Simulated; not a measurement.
Run report: Si$_{3}$H$_{10}$O$_{2}$, geometry relaxation (part 1 of 2)

System: Si$_{3}$H$_{10}$O$_{2}$.
Method: RKS PBE0-D4/def2-SVP.

The input holds or restrains some coordinates. Figures and captions count atoms from 1; the log counts them from 0 in places.

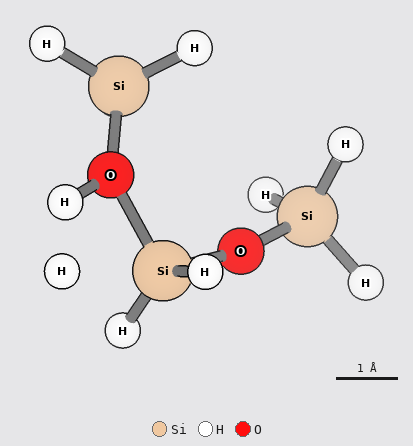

Fig. 1: The structure as given in the input (ball-and-stick view, seen at a tilt). Bond lengths as drawn: H–O 1.11 Å, H–Si 1.45 to 1.47 Å and O–Si 1.61 to 1.80 Å.

Input
```yaml
crystal:
  periodic: [false, false, false]
  atoms:
    - {symbol: Si, position_ang: [-0.488900, 1.274300, 0.737800]}
    - {symbol: H, position_ang: [0.222900, 3.008800, 0.116700]}
    - {symbol: O, position_ang: [-0.880800, -0.292700, 1.013800]}
    - {symbol: Si, position_ang: [-1.119600, -1.888700, 1.010500]}
    - {symbol: H, position_ang: [-1.754600, 1.723300, 0.199100]}
    - {symbol: H, position_ang: [0.264700, 1.516500, 1.948700]}
    - {symbol: H, position_ang: [0.762200, 2.124600, -0.609300]}
    - {symbol: O, position_ang: [0.664600, 1.021700, -0.622100]}
    - {symbol: Si, position_ang: [1.333300, -0.175000, -1.526900]}
    - {symbol: H, position_ang: [-2.121400, -2.140100, 2.045300]}
    - {symbol: H, position_ang: [0.158800, -2.541000, 1.313300]}
    - {symbol: H, position_ang: [-1.595500, -2.287200, -0.318600]}
    - {symbol: H, position_ang: [0.272800, -0.838300, -2.275800]}
    - {symbol: H, position_ang: [2.236700, 0.581200, -2.391600]}
    - {symbol: H, position_ang: [2.044900, -1.087600, -0.641000]}
basis:
  gaussian: {orbitals: def2-SVP}
hamiltonian: {xc: pbe0, dispersion: d4}
relax: {f_tol: 0.04, max_steps: 150, escape_saddle: false, constraints: [{distance: [0, 7]}, {distance: [1, 6]}, {distance: [0, 1]}, {distance: [6, 7]}]}
```

Run on 8 threads of Intel Xeon @ 2.50GHz, 180 GiB of memory available, shared host.

Launched with:
```bash
dft run in.yaml --threads 8 --pin off --events-out ev --progress --plain --max-ram 19148MiB
```

The program's output
```
Functional definition: PBE0
  name "PBE0"
  cite "Adamo & Barone, J. Chem. Phys. 110, 6158 (1999) doi:10.1063/1.478522"
  cite "Perdew, Burke & Ernzerhof, Phys. Rev. Lett. 77, 3865 (1996) doi:10.1103/PhysRevLett.77.3865"
  parent pbe
  parameter a = 0.25
  parameter kappa = 0.804
  parameter beta = 0.06672455060314922
  exchange = (1 - a)*pbe_x(kappa = kappa, mu = beta*pi^2/3) + a*exact_x
  correlation = pbe_c(beta = beta)
1339 factors; integrals over basis functions are off by at most 4.4e-4 eV
mean field evaluation 1: about -27859.2814 eV, gradient 5.8e1 eV
mean field evaluation 2: about -27849.6027 eV, gradient 9.2e1 eV
mean field evaluation 4: about -27864.9147 eV, gradient 2.8e0 eV
mean field evaluation 8: about -27864.9287 eV, gradient 1.7e-2 eV
mean field -27864.92868099 eV, -1024.0172414993 hartree, gradient 4.4e-5 eV, S^2 0.000000; 0 other end points of the search recorded, 0 dependent functions left out
the calculation of the forces begins
reference -27864.92871642 eV, -1024.0172428014 hartree; 34, 34 occupied and 98, 98 virtual orbitals, 1339 factors
relax step   1: F+E_penalty+E_count = -27865.26988363 eV  Δ(F+E_penalty+E_count) = +0.000e0 eV  max|allowed force component| = 7.570e-1 eV/Å  Δτ_max = 0.0000 Å  (23 SCF iters, accepted)
  distance Si 0 - O 7 held at 1.801027 Å   reaction = +7.5794e-1 eV/Å
  distance H 1 - H 6 held at 1.264804 Å   reaction = +1.0292e0 eV/Å
  distance Si 0 - H 1 held at 1.975073 Å   reaction = +6.4254e-1 eV/Å
  distance H 6 - O 7 held at 1.107284 Å   reaction = +2.0037e-1 eV/Å
these checks for a lower state are left out or cut short: starts, cluster_reference, orbital_swaps, neighbouring_geometries, increment
1339 factors; integrals over basis functions are off by at most 4.7e-4 eV
mean field evaluation 16: about -27865.2279 eV, gradient 4.7e-2 eV
mean field -27865.22743526 eV, -1024.0282205164 hartree, gradient 4.5e-5 eV, S^2 0.000000; 0 other end points of the search recorded, 0 dependent functions left out
[... from here on the field's lines of each further geometry are left out, up to the last ...]
relax step   2: F+E_penalty+E_count = -27865.56262085 eV  Δ(F+E_penalty+E_count) = -2.927e-1 eV  max|allowed force component| = 6.356e-1 eV/Å  Δτ_max = 0.1483 Å  (23 SCF iters, accepted)
relax step   3: F+E_penalty+E_count = -27865.61529398 eV  Δ(F+E_penalty+E_count) = -5.267e-2 eV  max|allowed force component| = 2.982e-1 eV/Å  Δτ_max = 0.0932 Å  (23 SCF iters, accepted)
relax step   4: F+E_penalty+E_count = -27865.63788545 eV  Δ(F+E_penalty+E_count) = -2.259e-2 eV  max|allowed force component| = 3.406e-1 eV/Å  Δτ_max = 0.2000 Å  (27 SCF iters, accepted)
relax step   5: F+E_penalty+E_count = -27865.67374320 eV  Δ(F+E_penalty+E_count) = -3.586e-2 eV  max|allowed force component| = 2.257e-1 eV/Å  Δτ_max = 0.1674 Å  (26 SCF iters, accepted)
relax step   6: F+E_penalty+E_count = -27865.69906428 eV  Δ(F+E_penalty+E_count) = -2.532e-2 eV  max|allowed force component| = 7.387e-2 eV/Å  Δτ_max = 0.1659 Å  (26 SCF iters, accepted)
relax step   7: F+E_penalty+E_count = -27865.69998645 eV  Δ(F+E_penalty+E_count) = -9.222e-4 eV  max|allowed force component| = 3.032e-1 eV/Å  Δτ_max = 0.1913 Å  (26 SCF iters, accepted)
relax step   8: F+E_penalty+E_count = -27865.71676353 eV  Δ(F+E_penalty+E_count) = -1.678e-2 eV  max|allowed force component| = 4.718e-2 eV/Å  Δτ_max = 0.0610 Å  (23 SCF iters, accepted)
relax step   9: F+E_penalty+E_count = -27865.71764859 eV  Δ(F+E_penalty+E_count) = -8.851e-4 eV  max|allowed force component| = 7.383e-3 eV/Å  Δτ_max = 0.0348 Å  (23 SCF iters, accepted)
relax step  10: F+E_penalty+E_count = -27865.71798390 eV  Δ(F+E_penalty+E_count) = -3.353e-4 eV  max|allowed force component| = 4.272e-2 eV/Å  Δτ_max = 0.0795 Å  (23 SCF iters, accepted)
relax step  11: F+E_penalty+E_count = -27865.71793936 eV  Δ(F+E_penalty+E_count) = +4.455e-5 eV  max|allowed force component| = 2.701e-2 eV/Å  Δτ_max = 0.0138 Å  (21 SCF iters, rejected (line search))
the calculation of the forces begins
reference -27865.38626296 eV, -1024.0340573267 hartree; 34, 34 occupied and 98, 98 virtual orbitals, 1339 factors
relax step  12: F+E_penalty+E_count = -27865.71826036 eV  Δ(F+E_penalty+E_count) = -2.765e-4 eV  max|allowed force component| = 1.485e-2 eV/Å  Δτ_max = 0.0068 Å  (21 SCF iters, accepted)
```

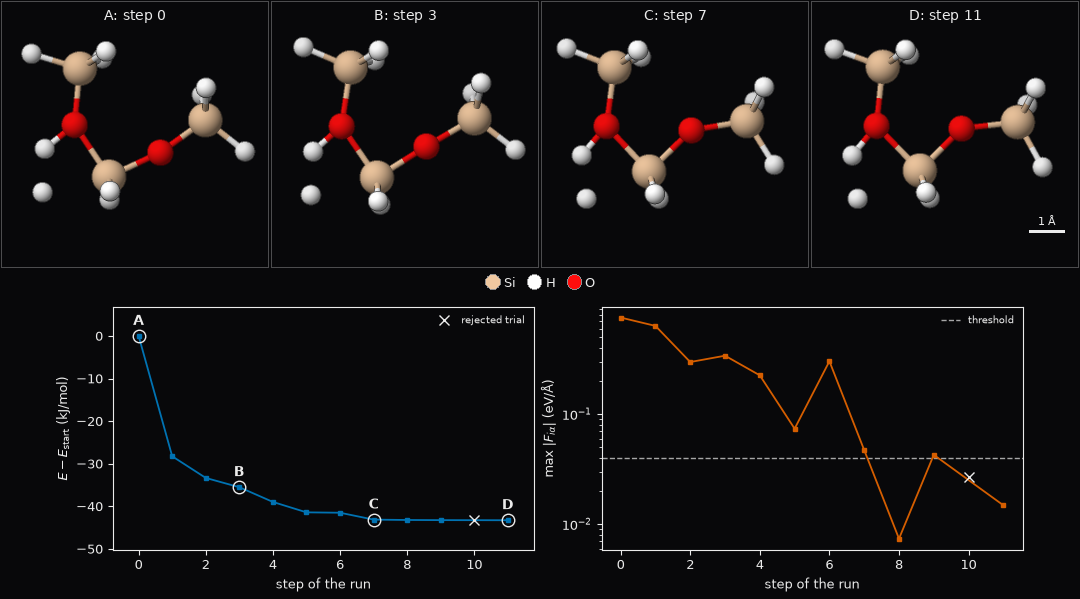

Fig. 2: Frames of the restrained relaxation (ball-and-stick view, seen on its broad side) above the curves, on which the letters mark them (the first geometry is step 0 here and step 1 in the log).

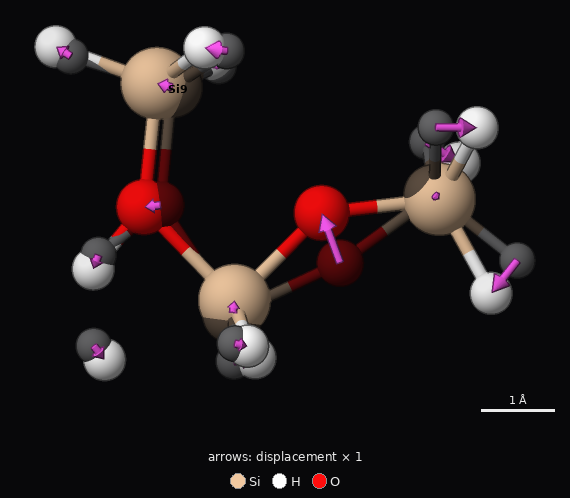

Fig. 3: Start (faint) and end (solid) with the displacements as pink arrows, at true length (ball-and-stick view, seen on its broad side). The two geometries are laid on each other by the best rigid fit. O3 moves most after the best rigid fit: 0.74 Å. By element the largest moves are O 0.74 Å, H 0.60 Å, Si 0.22 Å. Among the contacts that change: O8–Si9 1.643 → 1.721 Å, Si1–O3 1.639 → 1.706 Å, O3–Si4 1.614 → 1.654 Å, Si1–H5 1.447 → 1.485 Å. Among the angles that change: Si1–O3–Si4 168.7° → 141.0°, H5–Si1–H6 135.7° → 119.0°, H7–O8–Si9 134.1° → 146.6°. After 11 geometry steps the energy has fallen by 43.3 kJ/mol. Largest force component: 0.76 eV/Å at the start, 0.015 eV/Å at the end. The line search rejected the trial step at point 10 (counted from 0) and went back. (Atoms are counted from 1 in the order of the input.)

```
  distance Si 0 - O 7 held at 1.801027 Å   reaction = +2.6227e-2 eV/Å
  distance H 1 - H 6 held at 1.264804 Å   reaction = +6.8920e-1 eV/Å
  distance Si 0 - H 1 held at 1.975073 Å   reaction = +6.0203e-1 eV/Å
  distance H 6 - O 7 held at 1.107284 Å   reaction = -1.7858e-1 eV/Å
1339 factors; integrals over basis functions are off by at most 5.4e-4 eV
mean field -27865.38622730 eV, -1024.0340560161 hartree, gradient 2.3e-5 eV, S^2 0.000000; 1 other end points of the search recorded, 0 dependent functions left out
the calculation of the forces begins
reference -27865.38626296 eV, -1024.0340573267 hartree; 34, 34 occupied and 98, 98 virtual orbitals, 1339 factors
Total energy: -27865.71829602 eV, -1024.0462593165 hartree
Atom 0 at    -0.413232     1.138154     0.649843 Å, force     0.147642     0.577283    -0.142146 eV/Å
Atom 1 at    -0.005254     3.024715     0.231086 Å, force     0.240483    -0.964966    -0.311176 eV/Å
Atom 2 at    -0.373094    -0.564779     0.550276 Å, force     0.004531     0.014849    -0.006583 eV/Å
Atom 3 at    -1.209504    -1.901853     1.047144 Å, force    -0.004373    -0.005643     0.006480 eV/Å
Atom 4 at    -1.828654     1.466348     0.343994 Å, force    -0.001040     0.003171    -0.001412 eV/Å
Atom 5 at     0.111808     1.413901     2.009318 Å, force    -0.002261    -0.004188     0.001001 eV/Å
Atom 6 at     0.669902     2.308132    -0.562894 Å, force    -0.380102     0.564869     0.457717 eV/Å
Atom 7 at     0.769851     1.214686    -0.705942 Å, force    -0.003968    -0.179415    -0.006039 eV/Å
Atom 8 at     1.509678    -0.055635    -1.600008 Å, force    -0.000675     0.003314     0.001320 eV/Å
Atom 9 at    -2.095823    -1.572520     2.207200 Å, force    -0.003028    -0.001839     0.000455 eV/Å
Atom 10 at    -0.242416    -2.960488     1.460719 Å, force     0.001518    -0.004303    -0.004555 eV/Å
Atom 11 at    -2.055873    -2.429066    -0.066549 Å, force     0.001064    -0.001761     0.003722 eV/Å
Atom 12 at     0.459733    -0.842186    -2.295199 Å, force     0.001988     0.000954     0.000291 eV/Å
Atom 13 at     2.374758     0.649163    -2.584694 Å, force    -0.001031    -0.000013     0.000145 eV/Å
Atom 14 at     2.328218    -0.888772    -0.684395 Å, force    -0.000749    -0.002312     0.000780 eV/Å
Dipole moment:     0.222501    -0.300461    -0.286939 e Å
```

Trajectory as extended XYZ (Å, eV, eV/Å), 12 frames, from step=1 to step=12
```
15
Properties=species:S:1:pos:R:3:forces:R:3 step=1 energy=-27865.26988
Si   -0.4889    1.2743    0.7378    0.6719   1.0098  -0.6466
H     0.2229    3.0088    0.1167    0.1802  -0.7519  -0.2961
O    -0.8808   -0.2927    1.0138    0.1197  -0.1389  -0.1031
Si   -1.1196   -1.8887    1.0105   -0.0710  -0.0050   0.1123
H    -1.7546    1.7233    0.1991   -0.6356   0.6069   0.0022
H     0.2647    1.5165    1.9487    0.1526   0.5406   0.6854
H     0.7622    2.1246   -0.6093   -0.5903   0.8953   0.7923
O     0.6646    1.0217   -0.6221   -0.5497   0.6776   0.7046
Si    1.3333   -0.1750   -1.5269    0.5815  -0.6659  -0.7570
H    -2.1214   -2.1401    2.0453   -0.4024  -0.4536   0.3599
H     0.1588   -2.5410    1.3133    0.3828  -0.4930   0.1049
H    -1.5955   -2.2872   -0.3186   -0.2030  -0.3911  -0.4535
H     0.2728   -0.8383   -2.2758   -0.3540  -0.3819  -0.3378
H     2.2367    0.5812   -2.3916    0.4164   0.0235  -0.4479
H     2.0449   -1.0876   -0.6410    0.3008  -0.4723   0.2806
15
Properties=species:S:1:pos:R:3:forces:R:3 step=2 energy=-27865.56262
Si   -0.4850    1.3054    0.7384    0.1728   0.9560  -0.0427
H     0.2127    3.0507    0.1315    0.2932  -1.0302  -0.4622
O    -0.8684   -0.2829    1.0161    0.0919  -0.2362  -0.1220
Si   -1.1241   -1.8927    1.0165   -0.0871  -0.2824   0.0954
H    -1.7724    1.8460    0.2579   -0.1143   0.0970   0.1200
H     0.2252    1.6546    1.9856   -0.1064   0.0920   0.1287
H     0.7322    2.1363   -0.5712   -0.3854   1.3271   0.5855
O     0.6641    1.0322   -0.6212   -0.2337  -0.0274   0.2667
Si    1.3558   -0.1714   -1.5527    0.3976  -0.6356  -0.5325
H    -2.1389   -2.2297    2.0496   -0.0742  -0.0665   0.0618
H     0.1401   -2.6216    1.3190    0.0922  -0.0597   0.0278
H    -1.6102   -2.3548   -0.3142   -0.0497  -0.0313  -0.1152
H     0.3020   -0.8779   -2.3158   -0.1198  -0.0445  -0.0685
H     2.2931    0.5310   -2.4618    0.0522   0.0150  -0.0538
H     2.0738   -1.1254   -0.6777    0.0707  -0.0734   0.1109
```

Timing: the PBE0-D4/def2-SVP run behind this (15 atoms in its input) took 39 s on 8 threads of Intel Xeon at 2.5 GHz. The machine was shared, and the program was a development build.
